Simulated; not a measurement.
# How the lattice of Ag takes up heat

Ag in the hexagonal space group P6₃/mmc, with a = 2.866 Å and c = 4.698 Å. The phonons behind the curve were computed with PBEsol by linear response on a 6 × 6 × 4 mesh of wavevectors, at the computed lattice constants.

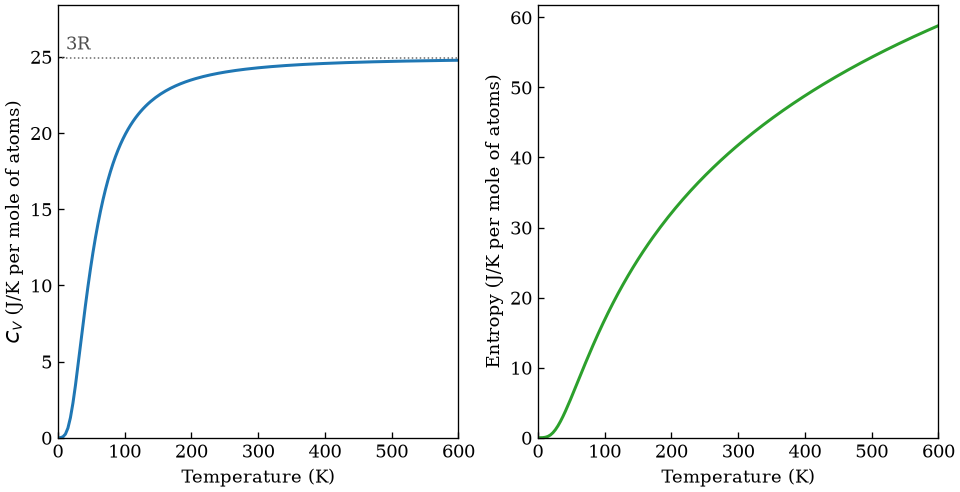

At 300 K the heat capacity is 24.3 J/K per mole of atoms, 97 % of the classical 3R = 24.9. It passes half of the classical value at 54 K. The highest phonon frequency is 176 cm⁻¹, which corresponds to 253 K: far below that temperature the stiffest modes are hardly excited. The vibrational entropy at 300 K is 41.8 J/K per mole of atoms. All of this is harmonic, at constant volume.

Ag normally takes another structure (Fm3̄m).

The underlying crystal structure is not the ambient form of Ag, or its cell was measured under non-ambient conditions.

Cost of the run (DFPT phonons, PBEsol, Ag, 2 atoms, k-mesh 18×18×12, cutoff 420 eV, q-mesh 6×6×4): 20 min of wall time on 4 threads of Intel Xeon 6975P-C (Granite Rapids), shared host.
